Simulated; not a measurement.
**Formation energy and levels of the antisite Sr_Cd in SrCd2P2 (P-3m1)**

Aim: at which Fermi levels does Sr_Cd in SrCd2P2 (P-3m1) change its charge? The model is a cell of 40 host atoms with 1 Cd taken out and 1 Sr put in.

Method: place-levels on PBEsol runs: charge-transition levels and formation energies with image-charge correction and potential alignment at the atomic sites.

## Step 1: Starting point

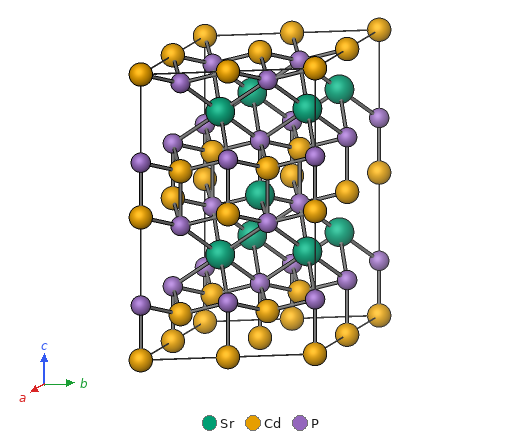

Start, viewed slightly off an axis; strontium teal, cadmium orange, phosphorus purple. Bonds to atoms that aren't drawn are left out. Some periodic images of atoms are drawn too.

The cell holds 40 atoms: 9 Sr, 15 Cd and 16 P. Cell: a = 8.618 Å, b = 8.618 Å, c = 14.368 Å, α = 90.0°, β = 90.0°, γ = 120.0°. It derives from SrCd2P2 (space group P-3m1). Nearest the centre at fractional (0.333, 0.667, 0.682): Sr18 at 0.00 Å, P10 at 2.62 Å, P40 at 2.62 Å, P20 at 2.62 Å, P19 at 2.75 Å, Cd7 at 3.16 Å, Cd37 at 3.16 Å, Cd17 at 3.16 Å.

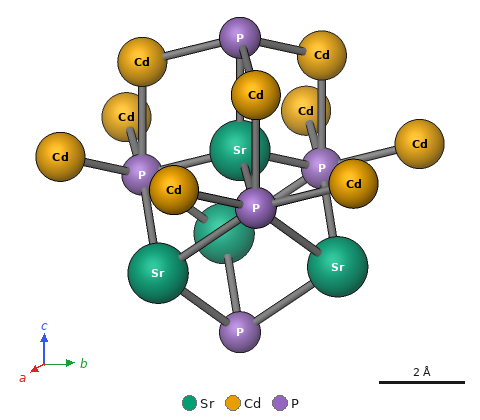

The atoms within 5 Å of the centre.

Structure file:

```xyz
40
Lattice="8.6185 0.0000 0.0000 -4.3092 7.4638 0.0000 0.0000 0.0000 14.3685" Properties=species:S:1:pos:R:3 pbc="T T T"
Sr    0.0000    0.0000    0.0000
Cd    0.0000    2.4879    4.5631
Cd    2.1546    1.2440    2.6212
P     2.1546    1.2440    5.3699
P     0.0000    2.4879    1.8143
Sr    0.0000    0.0000    7.1842
Cd    0.0000    2.4879   11.7473
Cd    2.1546    1.2440    9.8054
P     2.1546    1.2440   12.5542
P     0.0000    2.4879    8.9986
Sr   -2.1546    3.7319    0.0000
Cd   -2.1546    6.2199    4.5631
Cd    0.0000    4.9759    2.6212
P     0.0000    4.9759    5.3699
P    -2.1546    6.2199    1.8143
Sr   -2.1546    3.7319    7.1842
Cd   -2.1546    6.2199   11.7473
Sr    0.0000    4.9759    9.8054
P     0.0000    4.9759   12.5542
P    -2.1546    6.2199    8.9986
Sr    4.3092    0.0000    0.0000
Cd    4.3092    2.4879    4.5631
Cd    6.4639    1.2440    2.6212
P     6.4639    1.2440    5.3699
P     4.3092    2.4879    1.8143
Sr    4.3092    0.0000    7.1842
Cd    4.3092    2.4879   11.7473
Cd    6.4639    1.2440    9.8054
P     6.4639    1.2440   12.5542
P     4.3092    2.4879    8.9986
Sr    2.1546    3.7319    0.0000
Cd    2.1546    6.2199    4.5631
Cd    4.3092    4.9759    2.6212
P     4.3092    4.9759    5.3699
P     2.1546    6.2199    1.8143
Sr    2.1546    3.7319    7.1842
Cd    2.1546    6.2199   11.7473
Cd    4.3092    4.9759    9.8054
P     4.3092    4.9759   12.5542
P     2.1546    6.2199    8.9986
```

Screening for the image-charge correction: ε∞ = (12.07, 12.07, 10.95), ε0 = (18.72, 18.72, 23.61), computed on the host (DFPT, PBEsol).

The cell's shortest repeat is 8.6 Å.

## Step 2: The runs of each charge state

A transition level is the Fermi level at which two charge states cost the same, so each charge needs its own total energy, at its own relaxed structure.

Random displacements of about 0.05 Å break the site symmetry at the start, so that the relaxation can reach a distorted minimum if there is one. Forces are taken at one point at (¼, ¼, ¼). The cell holds 1 electron more than the neutral one, with a uniform background that keeps it neutral on the whole. The electron count is odd, so at least one spin is unpaired; this run locks the moment at 1 μB.

One of the inputs; charge, spin and start change from state to state.

qm1_M1.relax/input.yaml reads:

```yaml
crystal:
  lattice:
    - [4.30924415, 0.0, 0.0]
    - [-2.15462207, 3.7319149, 0.0]
    - [0.0, 0.0, 7.18424643]
  atoms:
    - { symbol: Sr, position: [0.0, 0.0, 0.0] }
    - { symbol: Cd, position: [0.33333333, 0.66666667, 0.63515045] }
    - { symbol: Cd, position: [0.66666667, 0.33333333, 0.36484955] }
    - { symbol: P, position: [0.66666667, 0.33333333, 0.74745951] }
    - { symbol: P, position: [0.33333333, 0.66666667, 0.25254049] }
  supercell: [2, 2, 2]
  defects: [{ substitution: { at: 17, symbol: Sr } }]
total_charge: -1
basis:
  ecutwfc: 420
  xc_grid: 2
hamiltonian:
  xc: pbesol
kpoints:
  mp_grid: { grid: [1, 1, 1], shift: [0.25, 0.25, 0.25] }
magnetization:
  spin_polarized: true
  initial_magnetization: 1
  spin_locking: { lock_magnetization: hard }
scf:
  occupations: { method: fixed }
  max_iter: 60
output:
  forces: true
  charged_corrections:
    epsilon: [12.07, 12.07, 10.95]
    static_epsilon: [18.72, 18.72, 23.61]
relax:
  f_tol: 0.01
  max_steps: 80
  random_displacement: { amplitude: 0.05, seed: 9792 }
checkpoint:
  write: "../qm1_M1.relax.run"
  compress: false
  write_wavefunctions: true
  write_every: 100000
```

Run with:

```bash
> dft run input.yaml --threads 4 --pin off --max-ram 6594MiB --backend cpu --events-out ev --progress --plain --runs-dir out
```

Defect states can disperse in a cell of this size, so the energy is taken again at a 2×2×2 shifted mesh, on the relaxed structure.

The run of this state that the levels use, under PBEsol:

qm1_M1.point/input.yaml reads:

```yaml
crystal:
  checkpoint: "../qm1_M1.relax.run"
  host: checkpoint
total_charge: -1
basis:
  ecutwfc: 420
  xc_grid: 2
hamiltonian:
  xc: pbesol
kpoints:
  mp_grid: { grid: [2, 2, 2], shift: [0.5, 0.5, 0.5] }
magnetization:
  spin_polarized: true
  initial_magnetization: 1
  spin_locking: { lock_magnetization: hard }
scf:
  occupations: { method: fermi_dirac, width: 0.01 }
  max_iter: 60
output:
  forces: true
  eigenvalues: true
  charged_corrections:
    epsilon: [12.07, 12.07, 10.95]
    static_epsilon: [18.72, 18.72, 23.61]
    defect_position: [0.333333, 0.666667, 0.682564]
  eigenstates: { localisation: true }
  populations: true
  efg: {}
  band_densities: [{ bands: [v1, v1] }, { bands: [c1, c1] }]
  write_density: true
  write_potential: true
  volumetric_format: npy
  elf: true
checkpoint:
  read: "../qm1_M1.relax.run"
  write: "../qm1_M1.point.run"
  compress: false
  write_wavefunctions: false
  write_every: 100000
```

Relaxations under PBEsol at one point at (¼, ¼, ¼); times on 4 threads of Intel Xeon Platinum 8488C (Sapphire Rapids), shared host:

```tsv
charge	moment (μB)	occupations	outcome	steps	largest displacement against the far atoms (Å)	time
−1	1	fixed	converged	16	0.56	3.1 min
0	0	fixed	converged	7	0.19	41 s
+1	1	fixed	converged	6	0.21	73 s
```

Single points under PBEsol at a 2×2×2 shifted mesh; times on 4 threads of Intel Xeon Platinum 8488C (Sapphire Rapids), shared host:

```tsv
charge	moment (μB)	occupations	outcome	time
−1	1	fermi-dirac	converged	2 min
0	0	fermi-dirac	converged	46 s
+1	1	fermi-dirac	converged	90 s
```

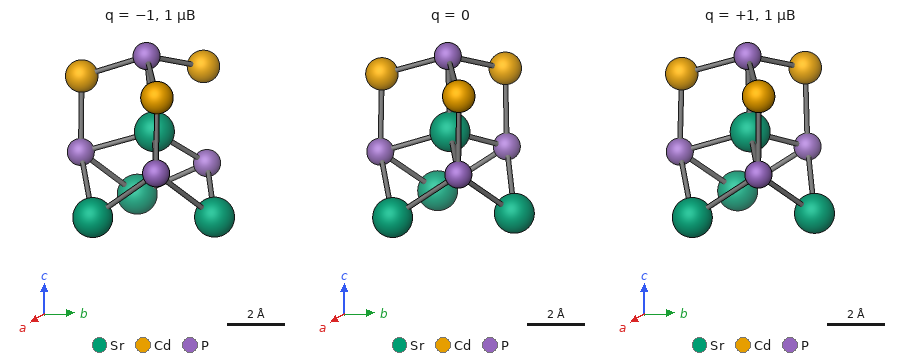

The structures near the centre after relaxation with PBEsol, by charge.

Distances (Å) from Sr18 to the nearest atoms after relaxation with PBEsol:

```tsv
charge	moment (μB)	1.	2.	3.	4.	5.	6.
−1	1	P 2.78	P 2.82	P 2.86	P 2.87	Cd 3.09	Cd 3.24
0	0	P 2.75	P 2.78	P 2.79	P 2.79	Cd 3.17	Cd 3.20
+1	1	P 2.76	P 2.79	P 2.80	P 2.80	Cd 3.18	Cd 3.21
```

## Step 3: Levels against the band edges, PBEsol

A charged cell interacts with its images and the background, and its potential has another zero than the host's. place-levels removes the first by a point-charge model, screened by the static dielectric constant since the ions have relaxed around the charge, and the second by comparing potentials at atoms far from the defect.

The host is a run of the defect-free crystal in the same cutoffs, grids and k-points, so that basis and sampling errors cancel in part in the differences. The host is run in a cell of 5 atoms on a matching mesh. Its band edges are searched through the zone by a band path, so the gap is smaller than, or equal to, that on the mesh. Chemical potentials are energies per atom of Cd (hcp) and Sr (fcc), run with the same functional and cutoff.

levels.point.yaml reads:

```yaml
host:
  run: host.point.run
states: [qm1_M1.point.run, q0.point.run, qp1_M1.point.run]
geometry_from:
  qm1_M1.point.run: qm1_M1.relax.run
  q0.point.run: q0.relax.run
  qp1_M1.point.run: qp1_M1.relax.run
  host.point.run: host.relax.run
chemical_potentials:
  Cd:
    energy: -8184.064805
    dataset: <sha256 of the dataset>
  Sr:
    energy: -3492.215259
    dataset: "<sha256 of the dataset>"
```

Run with:

```bash
> dft place-levels levels.point.yaml -- --threads 4 --pin off --max-ram 6594MiB
```

Numbers of over 12 decimals in the logs are rounded to 6 here.

The log of the run:

```text
[... repeated set-up lines and file paths are left out, and long positions are rounded to six places ...]
(+1/0) 0.000 eV above the valence edge (-0.437 eV without the band-filling correction), 0.787 eV under the conduction edge
(0/-1) 1.168 eV above the valence edge (+1.467 eV without the band-filling correction), in the conduction band
formation energy of charge +1: -0.497 eV with the Fermi level at the valence edge
formation energy of charge 0: -0.497 eV with the Fermi level at the valence edge
formation energy of charge -1: +0.671 eV with the Fermi level at the valence edge
  edges by pbesol, gap 0.787 eV; the host is sampled to repeats of 17.24 Å
  the defect's cells are sampled to repeats of 17.24 Å, like sampling
  charge +1: -166066.3659 eV with its correction of +0.025 eV, at epsilon [18.72, 18.72, 23.61], aligned at sites: -0.0710 eV, mean over 29 atomic sites at or beyond 4.31 Å from the host's site at [0.3330, 0.6653, 0.6810] by the defect at [0.3333, 0.6667, [...]
  states[2] (qp1_M1.point.run): levels filled in part (TS 0.005 eV): its energy is of no whole electron's
  charge 0: +0.000 eV for its dipole among its images, -0.005 omitted
  charge -1: -166045.6224 eV with its correction of +0.075 eV, at epsilon [18.72, 18.72, 23.61], aligned at sites: +0.0209 eV, mean over 29 atomic sites at or beyond 4.31 Å from the host's site at [0.3330, 0.6653, 0.6810] by the defect at [0.3333, 0.6667, [...]
  states[0] (qm1_M1.point.run): levels filled in part (TS 0.004 eV): its energy is of no whole electron's
  of states[2] (qp1_M1.point.run): how wide its charge is, is not read beside other atoms or cores, and a band state would take no correction. [...]
  of states[1] (q0.point.run): its sublattices stand up to 0.0138 Å off the host's, which by the two runs' forces adds about -0.02 eV to its energy against the host's, and moves the band edges: relax the crystal first, and build the cells on it; [...]
  of states[0] (qm1_M1.point.run): how wide its charge is, is not read beside other atoms or cores, and a band state would take no correction. [...]
```

The job ended after 0.17 s (4 threads of Intel Xeon Platinum 8488C (Sapphire Rapids), shared host).

Under PBEsol the gap is 0.79 eV, (+1/0) 0.00 (with band filling), (0/−1) 1.17 (outside the gap) (with band filling) eV.

Levels between the charges placed, in eV above the valence top:

```tsv
	gap (eV)	(+1/0)	(0/−1)
PBEsol	0.79	0.00	1.17
```

Corrections by state:

```tsv
charge	moment (μB)	image terms and alignment (eV)	band filling (eV)	ε used	over the lowest of its charge, as the program ranks them, band filling apart (eV)
+1	1.0	0.025	-0.437	principal values (18.72, 18.72, 23.61)	0.000
0	0.0	0.000	-	-	0.000
−1	1.0	0.075	-0.299	principal values (18.72, 18.72, 23.61)	0.000
```

From the program's caveats on the states, each cut to its opening words:

- charge +1 (1 μB), −1 (1 μB): how wide its charge is, is not read beside other atoms or cores, and a band state would take no correction
- charge +1 (1 μB): a band-filling correction moves a carrier to the host's band edge, which changes its energy by -0.437 eV
- charge +1 (1 μB): the host's ions (past the first shell or, of a walk that freed a part, those that it held) aren't shown at rest: they stand up to 0.129 Å off their sites, 1.70 [...]
- charge +1 (1 μB): its displacements don't fall off away from the defect: farther atoms stand 0.045 Å off the host's places
- charge +1 (1 μB): its moments are held at its close (magnetization.spin_locking), by a field of 0.071 eV a Bohr magneton, and its energy and levels are of the state that this [...]
- charge 0: its sublattices stand up to 0.0138 Å off the host's, which by the two runs' forces adds about -0.02 eV to its energy against the host's, and moves the band [...]
- charge 0: its displacements don't fall off away from the defect: farther atoms stand 0.037 Å off the host's places
- charge −1 (1 μB): a band-filling correction moves a carrier to the host's band edge, which changes its energy by -0.299 eV
- charge −1 (1 μB): the host's ions (past the first shell or, of a walk that freed a part, those that it held) aren't shown at rest: they stand up to 0.315 Å off their sites, 2.36 [...]
- charge −1 (1 μB): its sublattices stand up to 0.0274 Å off the host's, which by the two runs' forces adds about +0.03 eV to its energy against the host's, and moves the band [...]
- charge −1 (1 μB): its displacements don't fall off away from the defect: farther atoms stand 0.09 Å off the host's places
- charge −1 (1 μB): its moments are held at its close (magnetization.spin_locking), by a field of 0.005 eV a Bohr magneton, and its energy and levels are of the state that this [...]

Formation energies (eV), elemental references (Δμ(Cd) = 0.00 eV, Δμ(Sr) = 0.00 eV):

```tsv
charge	Fermi level at the valence top	at the conduction bottom
+1	-0.50	0.29
0	-0.50	-0.50
−1	0.67	-0.12
```

The charge transition levels (eV, zero at the valence-band top of the host):

```tsv
	conduction bottom	valence top
Sr_Cd	0.79	0.00
```

```tsv
	level	energy (eV)
Sr_Cd	(+1/0)	0.00
Sr_Cd	(0/−1)	1.17
```

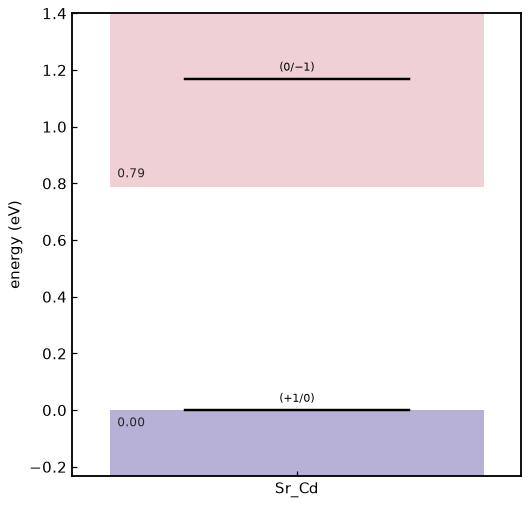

Charge transition levels. Shaded: valence and conduction bands.

## Step 4: place-levels, LDA

LDA on the same structure is run to see how far the result rests on the functional, though not on the errors that semilocal functionals share; the sampling changes too, to one point at (¼, ¼, ¼), so differences hold both changes.

qm1_M1.lda/input.yaml reads:

```yaml
crystal:
  checkpoint: "../qm1_M1.relax.run"
  host: checkpoint
total_charge: -1
basis:
  ecutwfc: 420
  xc_grid: 2
hamiltonian:
  xc: lda
kpoints:
  mp_grid: { grid: [1, 1, 1], shift: [0.25, 0.25, 0.25] }
magnetization:
  spin_polarized: true
  initial_magnetization: 1
  spin_locking: { lock_magnetization: hard }
scf:
  occupations: { method: fermi_dirac, width: 0.01 }
  max_iter: 60
output:
  forces: true
  eigenvalues: true
  charged_corrections:
    epsilon: [12.07, 12.07, 10.95]
    static_epsilon: [18.72, 18.72, 23.61]
    defect_position: [0.333333, 0.666667, 0.682564]
checkpoint:
  write: "../qm1_M1.lda.run"
  compress: false
  write_wavefunctions: false
  write_every: 100000
```

Elapsed: 23 s, on 4 threads; peak memory 2.7 GiB.

levels.lda.yaml reads:

```yaml
host:
  run: host.lda.run
states: [qm1_M1.lda.run, q0.lda.run, qp1_M1.lda.run]
geometry_from:
  qm1_M1.lda.run: qm1_M1.relax.run
  q0.lda.run: q0.relax.run
  qp1_M1.lda.run: qp1_M1.relax.run
  host.lda.run: host.relax.run
chemical_potentials:
  Cd:
    energy: -8117.890666
    dataset: <sha256 of the dataset>
  Sr:
    energy: -3444.31891
    dataset: "<sha256 of the dataset>"
```

Run with:

```bash
> dft place-levels levels.lda.yaml -- --threads 4 --pin off --max-ram 6594MiB
```

The log of the run:

```text
(+1/0) 0.001 eV beneath the valence edge (-0.523 eV without the band-filling correction), in the valence band
[...]
formation energy of charge +1: -0.507 eV with the Fermi level at the valence edge
formation energy of charge 0: -0.508 eV with the Fermi level at the valence edge
formation energy of charge -1: +0.583 eV with the Fermi level at the valence edge
  edges by lda, gap 0.700 eV; the host is sampled to repeats of 14.93 Å
[... the lines on each state left out ...]
```

The job ended after 0.15 s (4 threads).

Under LDA the gap is 0.70 eV, (+1/0) 0.00 (with band filling), (0/−1) 1.09 (outside the gap) (with band filling) eV; the stage before (PBEsol, at other k-points) gave a gap of 0.79 eV and levels within 0.08 eV of these.

## Step 5: The ladder

Levels between neighbouring charges, in eV above each run's own valence top:

```tsv
	gap (eV)	(+1/0)	(0/−1)	CPU time a state at this stage (restarts are quicker than cold starts)
PBEsol, 2×2×2 shifted mesh	0.79	0.00	1.17	5.4 min
LDA on PBEsol structures, (¼, ¼, ¼)	0.70	0.00	1.09	72 s
```

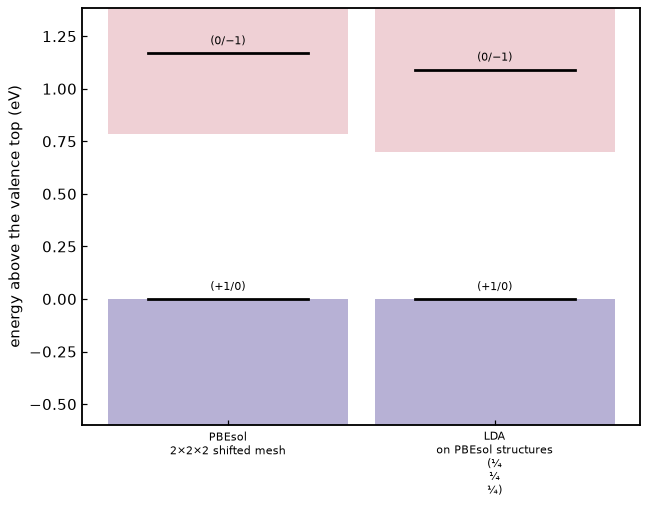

Levels between stable charges at each rung, each against its own band edges (shaded).

## Step 6: Summary of results

```json
{
 "gap of the host": "0.79 eV (PBEsol)",
 "level (plus 1/0)": "0.00 eV above the valence top (-0.44 eV above the valence top without the band-filling term)",
 "level (0/minus 1)": "1.17 eV above the valence top, past the conduction bottom (1.47 eV above the valence top without the band-filling term)",
 "lowest of the charges placed, just above the valence top (0.02 eV)": "0",
 "lowest of the charges placed, just below the conduction bottom (0.02 eV)": "0",
 "lowest formation energy at mid-gap of the charges run, elemental references": "-0.50 eV"
}
```

Of the charges placed (−1, 0 and +1), 0 is the lowest from 0.02 eV above the valence top to 0.02 eV below the conduction bottom, a gap of 0.79 eV. States placed: +1 at 1 μB; 0 at 0 μB; −1 at 1 μB. Other spin states or structures, where not listed, weren't placed. The program finds carriers beyond a band edge of the host and adds a band-filling term at charge −1 (-0.30 eV) and +1 (-0.44 eV); steps to such a charge show no bound level, and a defect level inside a band would be read the same way. The lowest formation energy (elemental references) is negative across the gap, so the defect would form by itself: these chemical potentials lie beyond what competing compounds allow, or the host is unstable against it. Limits: the images are only 8.6 Å apart; PBEsol makes the gap too small and tends to spread out bound carriers; spin–orbit coupling, which can matter with heavy atoms, is left out; force components of up to 0.34 eV/Å remain in a run at the final settings.

[Logs are printed without paths, hosts, clocks, repeated set-up lines and the standing remarks that a program may print on its own settings, such as how far it seeks lower states.]

[Hosts, paths, dates, database ids (printed as entryN), source tags and the programs' standing remarks are cut or masked in the printed files.]

[Where a table of states has a column of steps, it counts the stored structures, which are thinned; the runs took as many ionic steps or more.]

[A defect's name tells the site on which it was built; relaxed atoms can leave that site.]

[For some hosts the program warned that the k-mesh of the response run may be too coarse for force constants and the static dielectric constant; such warnings are not shown here.]
